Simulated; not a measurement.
# C3H9GaO: single points with varied inputs, part 2 of 2

Gaussian basis; the settings change from run to run. The steps go on from the part before.

## Step 7: RPBE/ANO-RCC-VTZP

Set apart from the defaults: coordinates scaled by 1.25, a grid of angular degree 47, high accuracy, the search for lower states set to off.

Contents of in.yaml:

```yaml
crystal:
  periodic: [false, false, false]
  atoms:
    - {symbol: C, position_ang: [-1.161732, 1.037485, 1.092269]}
    - {symbol: C, position_ang: [0.224479, -0.250475, 0.944908]}
    - {symbol: C, position_ang: [-0.384688, -1.858369, 0.141347]}
    - {symbol: O, position_ang: [1.623415, 0.404547, 0.092462]}
    - {symbol: Ga, position_ang: [1.680904, 1.115762, -2.021018]}
    - {symbol: H, position_ang: [-0.685759, 2.182848, 1.662186]}
    - {symbol: H, position_ang: [-1.669323, 1.342348, -0.141643]}
    - {symbol: H, position_ang: [-2.188453, 0.569224, 1.862438]}
    - {symbol: H, position_ang: [0.668133, -0.546816, 2.210161]}
    - {symbol: H, position_ang: [0.639179, -2.755480, 0.040934]}
    - {symbol: H, position_ang: [-0.875336, -1.614022, -1.112735]}
    - {symbol: H, position_ang: [-1.384517, -2.428489, 0.877479]}
    - {symbol: H, position_ang: [0.065820, 1.047332, -3.121290]}
    - {symbol: H, position_ang: [3.447866, 1.754117, -2.527498]}
basis:
  gaussian: {orbitals: ANO-RCC-VTZP, final_grid: {core_spheres: 20, valence_spheres: 16, degree: 47}}
hamiltonian: {xc: {name: RPBE}}
accuracy: high
scf: {lower_state_search: off}
```

The run is started by

```sh
$ dft run in.yaml --threads 4 --pin off --events-out ev --progress --plain --max-ram 11315MiB
```

Log, shortened:

```text
Functional definition: RPBE
  name "RPBE"
  cite "Hammer, Hansen & Nørskov, Phys. Rev. B 59, 7413 (1999) doi:10.1103/PhysRevB.59.7413"
  cite "Perdew, Burke & Ernzerhof, Phys. Rev. Lett. 77, 3865 (1996) doi:10.1103/PhysRevLett.77.3865"
[...]
5721 factors; integrals over basis functions are off by at most 4.3e-9 eV
[...]
mean field -58194.70086361 eV, -2138.6158109526 hartree, gradient 3.0e-8 eV, S^2 0.000000; 0 other end points of the search recorded, 0 dependent functions left out
reference -58194.70087222 eV, -2138.6158112690 hartree; 33, 33 occupied and 256, 256 virtual orbitals, 5721 factors
Total energy: -58194.70087222 eV, -2138.6158112690 hartree
Relativity: scalar
Checks for a lower state left out: stability, starts, cluster_reference, orbital_swaps, neighbouring_geometries, increment
```

Run time: 3.9 min. Hardware: 4 threads of Intel Xeon at 2.50GHz, shared host; peak memory 2.5 GiB.

## Step 8: rPW86-PBE/6-31G*

Contents of in.yaml:

```yaml
crystal:
  periodic: [false, false, false]
  atoms:
    - {symbol: C, position_ang: [-0.929385, 0.829988, 0.873815]}
    - {symbol: C, position_ang: [0.179583, -0.200380, 0.755927]}
    - {symbol: C, position_ang: [-0.307751, -1.486696, 0.113077]}
    - {symbol: O, position_ang: [1.298732, 0.323638, 0.073969]}
    - {symbol: Ga, position_ang: [1.344723, 0.892610, -1.616814]}
    - {symbol: H, position_ang: [-0.548607, 1.746279, 1.329749]}
    - {symbol: H, position_ang: [-1.335459, 1.073878, -0.113314]}
    - {symbol: H, position_ang: [-1.750762, 0.455379, 1.489950]}
    - {symbol: H, position_ang: [0.534506, -0.437453, 1.768129]}
    - {symbol: H, position_ang: [0.511343, -2.204384, 0.032747]}
    - {symbol: H, position_ang: [-0.700269, -1.291217, -0.890188]}
    - {symbol: H, position_ang: [-1.107613, -1.942791, 0.701983]}
    - {symbol: H, position_ang: [0.052656, 0.837866, -2.497032]}
    - {symbol: H, position_ang: [2.758292, 1.403294, -2.021998]}
basis:
  gaussian: {orbitals: "6-31G*"}
hamiltonian: {xc: {name: rPW86-PBE}}
```

Same command.

Log:

```text
Functional definition: rPW86-PBE
  name "rPW86-PBE"
  cite "Murray, Lee & Langreth, J. Chem. Theory Comput. 5, 2754 (2009) doi:10.1021/ct900365q"
  cite "Perdew, Burke & Ernzerhof, Phys. Rev. Lett. 77, 3865 (1996) doi:10.1103/PhysRevLett.77.3865"
  parent pbe
  exchange = rpw86_x
  correlation = pbe_c
1432 factors; their error is unknown
mean field evaluation 1: about -57695.0613 eV, gradient 8.2e1 eV
mean field evaluation 2: about -57594.8593 eV, gradient 2.1e2 eV
mean field evaluation 4: about -57708.5298 eV, gradient 1.2e1 eV
mean field evaluation 8: about -57708.8290 eV, gradient 9.9e-2 eV
mean field evaluation 16: about -57708.7540 eV, gradient 2.7e-5 eV
mean field -57708.75395962 eV, -2120.7575916179 hartree, gradient 2.7e-5 eV, S^2 0.000000; 0 other end points of the search recorded, 0 dependent functions left out
reference -57708.75408623 eV, -2120.7575962705 hartree; 33, 33 occupied and 80, 80 virtual orbitals, 1432 factors
Total energy: -57708.75408623 eV, -2120.7575962705 hartree
```

It took 5.5 s on 4 threads of Intel Xeon at 2.50GHz, shared host.

## Step 9: wPBEh/ANO-RCC-VTZP

Set apart from the defaults: coordinates scaled by 1.05, density fitting with cc-pVTZ-jkfit.

Contents of in.yaml:

```yaml
crystal:
  periodic: [false, false, false]
  atoms:
    - {symbol: C, position_ang: [-0.975854, 0.871488, 0.917506]}
    - {symbol: C, position_ang: [0.188563, -0.210399, 0.793723]}
    - {symbol: C, position_ang: [-0.323138, -1.561030, 0.118731]}
    - {symbol: O, position_ang: [1.363669, 0.339820, 0.077668]}
    - {symbol: Ga, position_ang: [1.411959, 0.937240, -1.697655]}
    - {symbol: H, position_ang: [-0.576038, 1.833592, 1.396236]}
    - {symbol: H, position_ang: [-1.402232, 1.127572, -0.118980]}
    - {symbol: H, position_ang: [-1.838300, 0.478148, 1.564448]}
    - {symbol: H, position_ang: [0.561231, -0.459326, 1.856535]}
    - {symbol: H, position_ang: [0.536911, -2.314603, 0.034385]}
    - {symbol: H, position_ang: [-0.735282, -1.355778, -0.934697]}
    - {symbol: H, position_ang: [-1.162994, -2.039931, 0.737082]}
    - {symbol: H, position_ang: [0.055289, 0.879759, -2.621884]}
    - {symbol: H, position_ang: [2.896207, 1.473459, -2.123098]}
basis:
  gaussian: {orbitals: ANO-RCC-VTZP, fitting: {mean_field: cc-pVTZ-jkfit}}
hamiltonian: {xc: {name: wPBEh}}
output: {forces: true}
```

Same command.

Log, shortened:

```text
Functional definition: wPBEh
  name "wPBEh"
  cite "Heyd, Scuseria & Ernzerhof, J. Chem. Phys. 118, 8207 (2003) doi:10.1063/1.1564060"
  cite "Krukau, Vydrov, Izmaylov & Scuseria, J. Chem. Phys. 125, 224106 (2006) doi:10.1063/1.2404663"
  cite "Heyd & Scuseria, J. Chem. Phys. 120, 7274 (2004) doi:10.1063/1.1668634"
  cite "Ernzerhof & Perdew, J. Chem. Phys. 109, 3313 (1998) doi:10.1063/1.476928"
  cite "Perdew, Burke & Ernzerhof, Phys. Rev. Lett. 77, 3865 (1996) doi:10.1103/PhysRevLett.77.3865"
  parent pbe
[...]
793 factors; integrals over basis functions are off by at most 4.5e-1 eV
793 factors; integrals over basis functions are off by at most 1.4e-6 eV
[...]
mean field -58192.76710098 eV, -2138.5447464869 hartree, gradient 6.2e-5 eV, S^2 0.000000; 0 other end points of the search recorded, 0 dependent functions left out
[...]
Atom 4 at     1.411959     0.937240    -1.697655 Å, force    -0.090195    -0.250275     0.688247 eV/Å
Atom 5 at    -0.576038     1.833592     1.396236 Å, force    -0.526956    -1.401412    -0.688971 eV/Å
Atom 6 at    -1.402232     1.127572    -0.118980 Å, force     0.632647    -0.383638     1.451985 eV/Å
Atom 7 at    -1.838300     0.478148     1.564448 Å, force     1.250892     0.502537    -0.906230 eV/Å
Atom 8 at     0.561231    -0.459326     1.856535 Å, force    -0.435886     0.409369    -1.603643 eV/Å
Atom 9 at     0.536911    -2.314603     0.034385 Å, force    -1.202869     1.118357     0.137968 eV/Å
Atom 10 at    -0.735282    -1.355778    -0.934697 Å, force     0.596800    -0.254764     1.494608 eV/Å
Atom 11 at    -1.162994    -2.039931     0.737082 Å, force     1.192090     0.724374    -0.832461 eV/Å
Atom 12 at     0.055289     0.879759    -2.621884 Å, force     0.938122     0.032885     0.659181 eV/Å
Atom 13 at     2.896207     1.473459    -2.123098 Å, force    -1.074011    -0.403799     0.355769 eV/Å
Dipole moment:    -0.228346    -0.014704    -0.141038 e Å
```

It took 26 s on 4 threads of Intel Xeon at 2.50GHz, shared host; peak memory 1.3 GiB.

Largest force 1.712 eV/Å, dipole 1.29 D.

## Step 10: wB97X/def2-mTZVP

Set apart from the defaults: charge +1, multiplicity 2, finite nuclei, a point charge of 1.00 e beside it.

Contents of in.yaml:

```yaml
crystal:
  periodic: [false, false, false]
  atoms:
    - {symbol: C, position_ang: [-0.929385, 0.829988, 0.873815]}
    - {symbol: C, position_ang: [0.179583, -0.200380, 0.755927]}
    - {symbol: C, position_ang: [-0.307751, -1.486696, 0.113077]}
    - {symbol: O, position_ang: [1.298732, 0.323638, 0.073969]}
    - {symbol: Ga, position_ang: [1.344723, 0.892610, -1.616814]}
    - {symbol: H, position_ang: [-0.548607, 1.746279, 1.329749]}
    - {symbol: H, position_ang: [-1.335459, 1.073878, -0.113314]}
    - {symbol: H, position_ang: [-1.750762, 0.455379, 1.489950]}
    - {symbol: H, position_ang: [0.534506, -0.437453, 1.768129]}
    - {symbol: H, position_ang: [0.511343, -2.204384, 0.032747]}
    - {symbol: H, position_ang: [-0.700269, -1.291217, -0.890188]}
    - {symbol: H, position_ang: [-1.107613, -1.942791, 0.701983]}
    - {symbol: H, position_ang: [0.052656, 0.837866, -2.497032]}
    - {symbol: H, position_ang: [2.758292, 1.403294, -2.021998]}
basis:
  gaussian: {orbitals: def2-mTZVP, nuclear_model: gaussian, point_charges: [{charge: 1.00, position_ang: [5.265, -0.539, -0.966]}]}
total_charge: 1
magnetization: {spin_polarized: true, initial_magnetization: 1}
hamiltonian: {xc: {name: wB97X}}
output: {forces: true}
```

The command is unchanged.

Log, shortened:

```text
Functional definition: wB97X
  name "wB97X"
  cite "Chai & Head-Gordon, J. Chem. Phys. 128, 084106 (2008) doi:10.1063/1.2834918"
  cite "Becke, J. Chem. Phys. 107, 8554 (1997) doi:10.1063/1.475007"
[...]
  # The coefficients of nought are those of the uniform gas.
[...]
      + exact_x_lr(omega)
[...]
      + integral(e_c_pw_opposite_spin*poly(b97_u_opposite, 1, cos1, cos2, cos3, cos4))
1396 factors; integrals over basis functions are off by at most 1.0e-3 eV
415 factors; integrals over basis functions are off by at most 6.4e-6 eV
[...]
mean field -57672.05846273 eV, -2119.4090569800 hartree, gradient 3.7e-6 eV, S^2 0.756570; 2 other end points of the search recorded, 0 dependent functions left out
[...]
reference -57672.05842213 eV, -2119.4090554882 hartree; 33, 32 occupied and 111, 112 virtual orbitals, 1396 factors
Total energy: -57672.05842213 eV, -2119.4090554882 hartree
[...]
Atom 4 at     1.344723     0.892610    -1.616814 Å, force    -0.023002     1.672496    -2.882273 eV/Å
Atom 5 at    -0.548607     1.746279     1.329749 Å, force    -0.020630    -0.022953    -0.005848 eV/Å
Atom 6 at    -1.335459     1.073878    -0.113314 Å, force    -0.124591     0.070570     0.020122 eV/Å
Atom 7 at    -1.750762     0.455379     1.489950 Å, force     0.121407    -0.038721    -0.088132 eV/Å
Atom 8 at     0.534506    -0.437453     1.768129 Å, force     0.330154    -0.614945     0.071936 eV/Å
Atom 9 at     0.511343    -2.204384     0.032747 Å, force    -0.125332    -0.050698     0.040620 eV/Å
Atom 10 at    -0.700269    -1.291217    -0.890188 Å, force     0.038267     0.210605     0.132936 eV/Å
Atom 11 at    -1.107613    -1.942791     0.701983 Å, force     0.169639     0.387324     0.287703 eV/Å
Atom 12 at     0.052656     0.837866    -2.497032 Å, force     0.084774    -0.302158     0.432702 eV/Å
Atom 13 at     2.758292     1.403294    -2.021998 Å, force     0.075132    -0.212969     0.303915 eV/Å
Dipole moment:    -0.727513    -0.277214     0.410046 e Å
```

It took 67 s on 4 threads of Intel Xeon at 2.50GHz, shared host; peak memory 0.86 GiB.

Largest force 3.481 eV/Å, ⟨S²⟩ 0.757.

## Step 11: All runs side by side

| level | charge | multiplicity | geometry | functions | energy (eV) | time |
| --- | --- | --- | --- | --- | --- | --- |
| B97/cc-pVTZ-DK | 0 | 1 | shaken | 289 | -58176.047 | 20 s |
| RPA/x2c-TZVPPall | 0 | 1 | shaken | 298 | -58165.502 | 19 s |
| wPBEh/6-31G | 0 | 1 | relaxed | 83 | -57659.820 | 5 s |
| revPBE/6-31G | 0 | 1 | relaxed | 83 | -57666.913 | 3.1 s |
| CAM-B3LYP/aug-pcseg-2 | 0 | 1 | scaled | 450 | -57684.810 | 19 s |
| RPBE/ANO-RCC-VTZP | 0 | 1 | scaled | 289 | -58194.701 | 3.9 min |
| rPW86-PBE/6-31G* | 0 | 1 | relaxed | 113 | -57708.754 | 5.5 s |
| wPBEh/ANO-RCC-VTZP | 0 | 1 | scaled | 289 | -58192.767 | 26 s |
| wB97X/def2-mTZVP | 1 | 2 | relaxed, point charge | 144 | -57672.058 | 67 s |

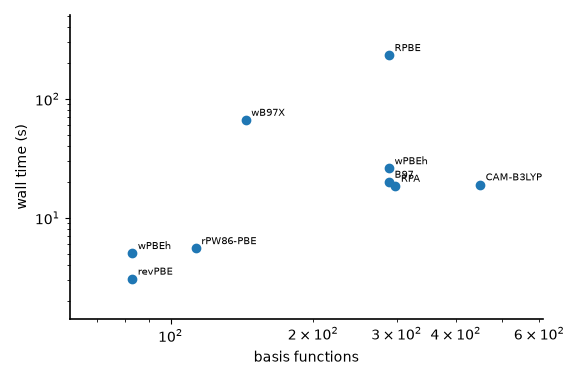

Wall time against the number of basis functions (shared host).

## Step 12: Outcome

This closing draws on all 2 parts.

| quantity | value |
| --- | --- |
| runs | 9 |
| quickest | revPBE/6-31G, 3.1 s |
| slowest | RPBE/ANO-RCC-VTZP, 3.9 min |
| spread of total energies, same state and geometry | 48.9 eV |

**Reading.** Run time spans a factor of 76, from revPBE/6-31G to RPBE/ANO-RCC-VTZP. The jobs differ in tasks and options as well as level. The totals spread over 49 eV; they can't be compared across methods or bases. At the PBE0-D4/def2-TZVP geometry and in the same state, the sound runs without point charges leave forces up to 1.07 eV/Å (wPBEh/6-31G), against 1.7 eV/Å where the atoms were moved.
